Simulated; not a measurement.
# Preparing Ca3Al2N4 (C2/c) as a host crystal, part 4 of 4

Aim: the runs on the perfect crystal Ca3Al2N4 (C2/c) that a defect calculation needs first.

Plane-wave PAW DFT, PBEsol; relaxation of the host's cell and atoms; PAW set soft_1 (the session's first sound run).

So far. Step 3 (Dielectric tensors of the host): The principal values of the electronic dielectric tensor are 5.47, 5.64 and 5.68. The principal values of the static dielectric tensor are 16.13, 16.35 and 22.68.

**7. Defect free supercell relaxed from displaced atoms**

This step: plane-wave PAW DFT, PBEsol; relaxation of the defect-free supercell from random displacements, a test of the host's stability; PAW set soft_1.

Input file pristine.rattled/input.yaml:

```yaml
crystal:
  lattice:
    - [-0.195773249, 8.2069059222, 5.4727533108]
    - [10.3059461929, 0.0, 5.4862911762]
    - [10.5017194419, 8.2069059222, 0.0135378654]
  atoms:
    - { symbol: Ca, position: [0.216040106, 0.2379502987, 0.1465316963] }
    - { symbol: Ca, position: [0.216040106, 0.2379502987, 0.6465316963] }
    - { symbol: Ca, position: [0.716040106, 0.7379502987, 0.1465316963] }
    - { symbol: Ca, position: [0.716040106, 0.7379502987, 0.6465316963] }
    - { symbol: Ca, position: [0.283959894, 0.2620497013, 0.3534683037] }
    - { symbol: Ca, position: [0.283959894, 0.2620497013, 0.8534683037] }
    - { symbol: Ca, position: [0.783959894, 0.7620497013, 0.3534683037] }
    - { symbol: Ca, position: [0.783959894, 0.7620497013, 0.8534683037] }
    - { symbol: Ca, position: [0.32426294, 0.92573706, 0.07426294] }
    - { symbol: Ca, position: [0.32426294, 0.92573706, 0.57426294] }
    - { symbol: Ca, position: [0.82426294, 0.42573706, 0.07426294] }
    - { symbol: Ca, position: [0.82426294, 0.42573706, 0.57426294] }
    - { symbol: Ca, position: [0.17573706, 0.57426294, 0.42573706] }
    - { symbol: Ca, position: [0.17573706, 0.57426294, 0.92573706] }
    - { symbol: Ca, position: [0.67573706, 0.07426294, 0.42573706] }
    - { symbol: Ca, position: [0.67573706, 0.07426294, 0.92573706] }
    - { symbol: Ca, position: [0.1034683037, 0.850522101, 0.033959894] }
    - { symbol: Ca, position: [0.1034683037, 0.850522101, 0.533959894] }
    - { symbol: Ca, position: [0.6034683037, 0.350522101, 0.033959894] }
    - { symbol: Ca, position: [0.6034683037, 0.350522101, 0.533959894] }
    - { symbol: Ca, position: [0.3965316963, 0.649477899, 0.466040106] }
    - { symbol: Ca, position: [0.3965316963, 0.649477899, 0.966040106] }
    - { symbol: Ca, position: [0.8965316963, 0.149477899, 0.466040106] }
    - { symbol: Ca, position: [0.8965316963, 0.149477899, 0.966040106] }
    - { symbol: Al, position: [0.4563274755, 0.6330662344, 0.1626499845] }
    - { symbol: Al, position: [0.4563274755, 0.6330662344, 0.6626499845] }
    - { symbol: Al, position: [0.9563274755, 0.1330662344, 0.1626499845] }
    - { symbol: Al, position: [0.9563274755, 0.1330662344, 0.6626499845] }
    - { symbol: Al, position: [0.0436725245, 0.8669337656, 0.3373500155] }
    - { symbol: Al, position: [0.0436725245, 0.8669337656, 0.8373500155] }
    - { symbol: Al, position: [0.5436725245, 0.3669337656, 0.3373500155] }
    - { symbol: Al, position: [0.5436725245, 0.3669337656, 0.8373500155] }
    - { symbol: Al, position: [0.4126499845, 0.9979563056, 0.2063274755] }
    - { symbol: Al, position: [0.4126499845, 0.9979563056, 0.7063274755] }
    - { symbol: Al, position: [0.9126499845, 0.4979563056, 0.2063274755] }
    - { symbol: Al, position: [0.9126499845, 0.4979563056, 0.7063274755] }
    - { symbol: Al, position: [0.0873500155, 0.5020436944, 0.2936725245] }
    - { symbol: Al, position: [0.0873500155, 0.5020436944, 0.7936725245] }
    - { symbol: Al, position: [0.5873500155, 0.0020436944, 0.2936725245] }
    - { symbol: Al, position: [0.5873500155, 0.0020436944, 0.7936725245] }
    - { symbol: "N", position: [0.460876929, 0.5196288902, 0.3592194497] }
    - { symbol: "N", position: [0.460876929, 0.5196288902, 0.8592194497] }
    - { symbol: "N", position: [0.960876929, 0.0196288902, 0.3592194497] }
    - { symbol: "N", position: [0.960876929, 0.0196288902, 0.8592194497] }
    - { symbol: "N", position: [0.2542162754, 0.6672758519, 0.170682126] }
    - { symbol: "N", position: [0.2542162754, 0.6672758519, 0.670682126] }
    - { symbol: "N", position: [0.7542162754, 0.1672758519, 0.170682126] }
    - { symbol: "N", position: [0.7542162754, 0.1672758519, 0.670682126] }
    - { symbol: "N", position: [0.1092194497, 0.4102747311, 0.210876929] }
    - { symbol: "N", position: [0.1092194497, 0.4102747311, 0.710876929] }
    - { symbol: "N", position: [0.6092194497, 0.9102747311, 0.210876929] }
    - { symbol: "N", position: [0.6092194497, 0.9102747311, 0.710876929] }
    - { symbol: "N", position: [0.079317874, 0.3421742533, 0.4957837246] }
    - { symbol: "N", position: [0.079317874, 0.3421742533, 0.9957837246] }
    - { symbol: "N", position: [0.579317874, 0.8421742533, 0.4957837246] }
    - { symbol: "N", position: [0.579317874, 0.8421742533, 0.9957837246] }
    - { symbol: "N", position: [0.3907805503, 0.0897252689, 0.289123071] }
    - { symbol: "N", position: [0.3907805503, 0.0897252689, 0.789123071] }
    - { symbol: "N", position: [0.8907805503, 0.5897252689, 0.289123071] }
    - { symbol: "N", position: [0.8907805503, 0.5897252689, 0.789123071] }
    - { symbol: "N", position: [0.420682126, 0.1578257467, 0.0042162754] }
    - { symbol: "N", position: [0.420682126, 0.1578257467, 0.5042162754] }
    - { symbol: "N", position: [0.920682126, 0.6578257467, 0.0042162754] }
    - { symbol: "N", position: [0.920682126, 0.6578257467, 0.5042162754] }
    - { symbol: "N", position: [0.039123071, 0.9803711098, 0.1407805503] }
    - { symbol: "N", position: [0.039123071, 0.9803711098, 0.6407805503] }
    - { symbol: "N", position: [0.539123071, 0.4803711098, 0.1407805503] }
    - { symbol: "N", position: [0.539123071, 0.4803711098, 0.6407805503] }
    - { symbol: "N", position: [0.2457837246, 0.8327241481, 0.329317874] }
    - { symbol: "N", position: [0.2457837246, 0.8327241481, 0.829317874] }
    - { symbol: "N", position: [0.7457837246, 0.3327241481, 0.329317874] }
    - { symbol: "N", position: [0.7457837246, 0.3327241481, 0.829317874] }
basis:
  ecutwfc: 420
  xc_grid: 2
hamiltonian:
  xc: pbesol
  pseudopotentials: { kind: paw, paw: { folder: soft_1 }, xc_functional: pbe }
kpoints:
  mp_grid: { grid: [1, 1, 1], shift: [0.25, 0.25, 0.25] }
scf:
  occupations: { method: fermi_dirac, width: 0.01 }
  max_iter: 80
output:
  forces: true
relax:
  f_tol: 0.01
  max_steps: 120
  random_displacement: { amplitude: 0.08, seed: 8527 }
checkpoint:
  write: "../pristine.rattled.run"
  compress: false
  write_wavefunctions: false
  write_every: 100000
```

Run with:

```
dft run input.yaml --threads 4 --pin off --max-ram 7536MiB --backend cpu --events-out ev --progress --plain --runs-dir out
```

Numbers of over 12 decimals in the logs are rounded to 6 here.

The program printed:

```text
[...]
Crystal: 72 atoms, lattice volume = 943.400 Å³
Basis set: ecut = 420 eV, 18479 PW (Γ), exchange–correlation on 144×160×180 points (8 copies of the dense FFT grid, shifted against one another)
Bands: 296, of which v1, the nominal top of the filled ones, is band 224 counted from 1 (223 counted from 0)
Symmetry: 1 space group operations
k-points: 1
[...]
SCF iter   1: F=—  HF=-63656.445370 eV  |F-HF|=—  |Δ(HF+E_count)|=         —  Δρ=5.94e-2  dr2=5.23e1  ethr=3.10e-3  ⟨swp⟩=6.0  Hψ=1181  notcnv=0  defer=51
[...]
SCF iter  10: F=-63638.080609 eV  HF=-63638.080609 eV  |F-HF|=5.93e-8  |Δ(HF+E_count)|=   6.96e-7  Δρ=6.54e-6  dr2=3.62e-7  ethr=5.58e-10  ⟨swp⟩=3.0  Hψ=724  notcnv=0
SCF 1 converged in 10 iterations: F = -63638.080609 eV  dr2 = 3.62e-7
[...]
relax step   1: F+E_penalty+E_count = -63638.08060891 eV  Δ(F+E_penalty+E_count) = +0.000e0 eV  max|allowed force component| = 2.825e0 eV/Å  Δτ_max = 0.0000 Å  (10 SCF iters, dr2 threshold 2.50e-6 eV, accepted)
[...]
relax step   2: F+E_penalty+E_count = -63639.93922299 eV  Δ(F+E_penalty+E_count) = -1.859e0 eV  max|allowed force component| = 1.570e0 eV/Å  Δτ_max = 0.1954 Å  (6 SCF iters, dr2 threshold 1.00e-4 eV, accepted)
relax step   3: F+E_penalty+E_count = -63641.09598325 eV  Δ(F+E_penalty+E_count) = -1.157e0 eV  max|allowed force component| = 6.141e-2 eV/Å  Δτ_max = 0.1167 Å  (6 SCF iters, dr2 threshold 1.00e-4 eV, accepted)
relax step   4: F+E_penalty+E_count = -63641.09600919 eV  Δ(F+E_penalty+E_count) = -2.593e-5 eV  max|allowed force component| = 6.111e-2 eV/Å  Δτ_max = 0.0000 Å  (5 SCF iters, accepted)
relax step   5: F+E_penalty+E_count = -63641.10189652 eV  Δ(F+E_penalty+E_count) = -5.887e-3 eV  max|allowed force component| = 1.274e-2 eV/Å  Δτ_max = 0.0156 Å  (7 SCF iters, dr2 threshold 2.33e-7 eV, accepted)
SCF iter   1: F=—  HF=-63641.102343 eV  |F-HF|=—  |Δ(HF+E_count)|=         —  Δρ=1.29e-4  dr2=2.70e-4  ethr=4.45e-7  ⟨swp⟩=3.0  Hψ=491  notcnv=0  defer=65
[...]
SCF iter   5: F=-63641.102035 eV  HF=-63641.102035 eV  |F-HF|=1.28e-8  |Δ(HF+E_count)|=   6.53e-8  Δρ=2.19e-6  dr2=4.33e-8  ethr=2.23e-11  ⟨swp⟩=3.0  Hψ=748  notcnv=0
SCF 6 converged in 5 iterations: F = -63641.102035 eV  dr2 = 4.33e-8
relax step   6: F+E_penalty+E_count = -63641.10203457 eV  Δ(F+E_penalty+E_count) = -1.381e-4 eV  max|allowed force component| = 7.965e-3 eV/Å  Δτ_max = 0.0025 Å  (5 SCF iters, accepted)
SCF converged after 5 iterations
Free energy (F): -63641.102035 eV
[...]
Internal energy: -63641.102035 eV  (E = F + TS)
E sigma→0 (E₀):  -63641.102035 eV
Fermi energy:    9.727541 eV
[...]
--- Forces (eV/Å), atoms counted from 1 ---
  atom   1  Ca    -0.00172282    -0.00017346    -0.00097396
  atom   2  Ca    -0.00091150     0.00030359    -0.00051013
  atom   3  Ca    -0.00186976     0.00002230    -0.00053053
  atom   4  Ca    -0.00138445     0.00065197     0.00024412
  atom   5  Ca     0.00142189    -0.00003652     0.00097819
  atom   6  Ca     0.00149526    -0.00156511     0.00089349
  atom   7  Ca     0.00223046    -0.00077432     0.00085355
  atom   8  Ca     0.00213834    -0.00050673     0.00021096
  atom   9  Ca     0.00044570     0.00078319     0.00018298
  atom  10  Ca     0.00065952     0.00038607     0.00059291
  atom  11  Ca    -0.00017083     0.00037006     0.00235469
  atom  12  Ca    -0.00018588     0.00086656     0.00129342
  atom  13  Ca    -0.00114988    -0.00069207    -0.00177776
  atom  14  Ca    -0.00016351    -0.00121665    -0.00114392
  atom  15  Ca     0.00059796    -0.00040508    -0.00028992
  atom  16  Ca    -0.00020539    -0.00083852    -0.00119728
  atom  17  Ca     0.00141652     0.00063041    -0.00134537
  atom  18  Ca     0.00195848     0.00106092    -0.00026049
  atom  19  Ca     0.00113720     0.00023320    -0.00081475
  atom  20  Ca     0.00108289     0.00083258    -0.00059043
  atom  21  Ca    -0.00210607    -0.00097407     0.00003267
  atom  22  Ca    -0.00090430    -0.00096402     0.00009942
  atom  23  Ca    -0.00083974    -0.00041947     0.00040687
  atom  24  Ca    -0.00214991    -0.00087445     0.00026820
  atom  25  Al     0.00225847     0.00095467     0.00073456
  atom  26  Al     0.00005547     0.00372764     0.00004217
  atom  27  Al     0.00014149     0.00492658     0.00133107
  atom  28  Al     0.00131288     0.00312169    -0.00036432
  atom  29  Al    -0.00202844    -0.00490992    -0.00056958
  atom  30  Al    -0.00020058    -0.00213878    -0.00014784
  atom  31  Al    -0.00073603     0.00014514     0.00029329
  atom  32  Al    -0.00145657    -0.00318230     0.00036620
  atom  33  Al    -0.00230871    -0.00467691    -0.00049651
  atom  34  Al    -0.00105780    -0.00164754    -0.00002813
  atom  35  Al    -0.00119174    -0.00525953    -0.00043402
  atom  36  Al    -0.00397594    -0.00514976     0.00129761
  atom  37  Al     0.00291981     0.00449063    -0.00014638
  atom  38  Al     0.00280260     0.00796435    -0.00151537
  atom  39  Al     0.00134705     0.00469972     0.00061225
  atom  40  Al     0.00166683     0.00206532     0.00036455
[...]
atom  61  N      0.00043651     0.00072443    -0.00015910
  atom  62  N     -0.00043685    -0.00084397     0.00002446
  atom  63  N     -0.00186382    -0.00067539    -0.00055423
  atom  64  N     -0.00152130    -0.00054536    -0.00198857
  atom  65  N      0.00260583     0.00255509    -0.00238340
  atom  66  N      0.00039098     0.00063578    -0.00068926
  atom  67  N     -0.00001839    -0.00026592    -0.00075308
  atom  68  N      0.00065532     0.00080283    -0.00035675
  atom  69  N     -0.00045981    -0.00020722     0.00037711
  atom  70  N     -0.00030402     0.00057935     0.00032436
  atom  71  N     -0.00097131     0.00067009    -0.00123697
  atom  72  N      0.00137858    -0.00001208     0.00051812
  max |Σ_I F_I| component: 3.62e-5 eV/Å
--- Relaxed structure (6 steps of the walk, 6 accepted, 0 SCFs on fresh bases) ---
  F+E_penalty+E_count = -63641.10203457 eV   max|allowed force component| = 7.965e-3 eV/Å
  atoms:
    - { symbol: Ca, position: [0.217059, 0.238345, 0.145641] }
    - { symbol: Ca, position: [0.217059, 0.238355, 0.645626] }
    - { symbol: Ca, position: [0.717073, 0.738329, 0.145650] }
    - { symbol: Ca, position: [0.717043, 0.738326, 0.645647] }
    - { symbol: Ca, position: [0.284624, 0.262242, 0.352940] }
    - { symbol: Ca, position: [0.284630, 0.262220, 0.852966] }
    - { symbol: Ca, position: [0.784703, 0.762267, 0.352894] }
    - { symbol: Ca, position: [0.784697, 0.762260, 0.852903] }
    - { symbol: Ca, position: [0.325145, 0.926078, 0.073582] }
    - { symbol: Ca, position: [0.325120, 0.926084, 0.573577] }
    - { symbol: Ca, position: [0.825112, 0.426079, 0.073604] }
    - { symbol: Ca, position: [0.825107, 0.426095, 0.573587] }
    - { symbol: Ca, position: [0.176601, 0.574531, 0.424988] }
    - { symbol: Ca, position: [0.176601, 0.574506, 0.924988] }
    - { symbol: Ca, position: [0.676592, 0.074498, 0.424980] }
    - { symbol: Ca, position: [0.676617, 0.074500, 0.924985] }
    - { symbol: Ca, position: [0.104633, 0.850996, 0.033171] }
    - { symbol: Ca, position: [0.104573, 0.850955, 0.533211] }
    - { symbol: Ca, position: [0.604573, 0.350942, 0.033240] }
    - { symbol: Ca, position: [0.604552, 0.350940, 0.533240] }
    - { symbol: Ca, position: [0.397166, 0.649668, 0.465336] }
    - { symbol: Ca, position: [0.397167, 0.649666, 0.965328] }
    - { symbol: Ca, position: [0.897117, 0.149647, 0.465343] }
    - { symbol: Ca, position: [0.897162, 0.149677, 0.965322] }
    - { symbol: Al, position: [0.457222, 0.633336, 0.161939] }
    - { symbol: Al, position: [0.457203, 0.633353, 0.661933] }
    - { symbol: Al, position: [0.957204, 0.133367, 0.161917] }
    - { symbol: Al, position: [0.957213, 0.133367, 0.661916] }
    - { symbol: Al, position: [0.044522, 0.867262, 0.336632] }
    - { symbol: Al, position: [0.044506, 0.867244, 0.836637] }
    - { symbol: Al, position: [0.544484, 0.367234, 0.336646] }
    - { symbol: Al, position: [0.544490, 0.367224, 0.836659] }
    - { symbol: Al, position: [0.413546, 0.998365, 0.205470] }
    - { symbol: Al, position: [0.413538, 0.998370, 0.705457] }
    - { symbol: Al, position: [0.913552, 0.498363, 0.205478] }
    - { symbol: Al, position: [0.913524, 0.498361, 0.705488] }
    - { symbol: Al, position: [0.088182, 0.502248, 0.293090] }
    - { symbol: Al, position: [0.088181, 0.502266, 0.793060] }
    - { symbol: Al, position: [0.588176, 0.002225, 0.293094] }
    - { symbol: Al, position: [0.588185, 0.002221, 0.793101] }
    - { symbol: N, position: [0.461574, 0.519787, 0.358575] }
    - { symbol: N, position: [0.461574, 0.519786, 0.858574] }
    - { symbol: N, position: [0.961590, 0.019807, 0.358557] }
    - { symbol: N, position: [0.961588, 0.019800, 0.858560] }
    - { symbol: N, position: [0.255197, 0.667355, 0.170044] }
    - { symbol: N, position: [0.255189, 0.667381, 0.670023] }
    - { symbol: N, position: [0.755196, 0.167361, 0.170020] }
    - { symbol: N, position: [0.755186, 0.167372, 0.670030] }
    - { symbol: N, position: [0.110275, 0.410780, 0.209989] }
    - { symbol: N, position: [0.110280, 0.410810, 0.709957] }
    - { symbol: N, position: [0.610274, 0.910776, 0.209975] }
    - { symbol: N, position: [0.610307, 0.910814, 0.709936] }
    - { symbol: N, position: [0.080128, 0.342495, 0.495046] }
    - { symbol: N, position: [0.080121, 0.342496, 0.995027] }
    - { symbol: N, position: [0.580135, 0.842480, 0.495042] }
    - { symbol: N, position: [0.580147, 0.842472, 0.995040] }
    - { symbol: N, position: [0.391435, 0.089795, 0.288603] }
    - { symbol: N, position: [0.391402, 0.089765, 0.788636] }
    - { symbol: N, position: [0.891444, 0.589824, 0.288589] }
    - { symbol: N, position: [0.891442, 0.589805, 0.788594] }
    - { symbol: N, position: [0.421585, 0.158091, 0.003523] }
    - { symbol: N, position: [0.421584, 0.158098, 0.503521] }
    - { symbol: N, position: [0.921592, 0.658110, 0.003529] }
    - { symbol: N, position: [0.921595, 0.658133, 0.503519] }
    - { symbol: N, position: [0.040169, 0.980835, 0.139963] }
    - { symbol: N, position: [0.040129, 0.980802, 0.640008] }
    - { symbol: N, position: [0.540129, 0.480777, 0.140028] }
    - { symbol: N, position: [0.540108, 0.480781, 0.640032] }
    - { symbol: N, position: [0.246526, 0.833244, 0.328545] }
    - { symbol: N, position: [0.246528, 0.833238, 0.828528] }
    - { symbol: N, position: [0.746514, 0.333264, 0.328530] }
    - { symbol: N, position: [0.746521, 0.333232, 0.828534] }
```

Elapsed: 54 s, on 4 threads of Arm Neoverse V2, shared host; peak memory 1.7 GiB; 3.4 min of CPU time.

The steps of the relaxation:

| step | energy less that of the first step (eV) | largest force component (eV/Å) |
| --- | --- | --- |
| 1 | 0.0000 | 2.8251 |
| 2 | -1.8586 | 1.5700 |
| 3 | -3.0154 | 0.0614 |
| 4 | -3.0154 | 0.0611 |
| 5 | -3.0213 | 0.0127 |
| 6 | -3.0214 | 0.0080 |

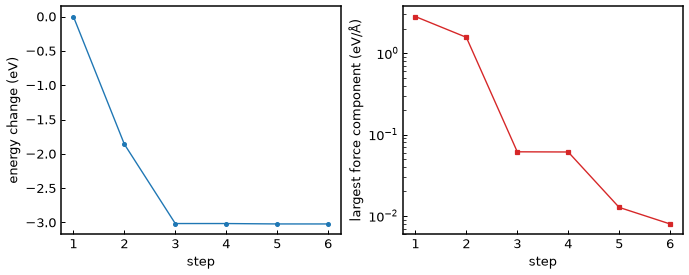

Energy and largest force along the relaxation.

The relaxation ends 42 meV an atom lower than the displaced start, with a largest force component of 0.0080 eV/Å.

**8. Results**

```json
{
 "primitive cell vectors, lengths": "6.664, 6.664, 5.476 Å",
 "electronic dielectric constant": "principal values (5.47, 5.64, 5.68)",
 "static dielectric constant": "principal values (16.13, 16.35, 22.68)",
 "gap on the k-mesh of the response run (PBEsol)": "2.49 eV",
 "supercell relaxed in its symmetry less the displaced and relaxed one": "0.000 eV",
 "energy an atom at one point at (¼, ¼, ¼) less that on the dense mesh": "0.005 eV"
}
```

In words: Step 7: The energy fell by 3.021 eV from the randomly displaced start; the atoms end within 0.005 Å of the sites as typed, once the mean shift is taken out. The displaced cell ends within 0.01 eV of the symmetric one relaxed in its symmetry, so no lower structure shows in this supercell. The k-mesh can miss the band edges, so this gap is an upper bound at this level. All at zero temperature.

[Logs are printed without paths, hosts, clocks, repeated set-up lines and the standing remarks that a program may print on its own settings, such as how far it seeks lower states.]

[Hosts, paths, dates, database ids (printed as entryN), source tags and the programs' standing remarks are cut or masked in the printed files.]

[Runs of the host that timed out are not shown.]

[For some hosts the program warned that the k-mesh of the response run may be too coarse for force constants and the static dielectric constant; such warnings are not always shown.]
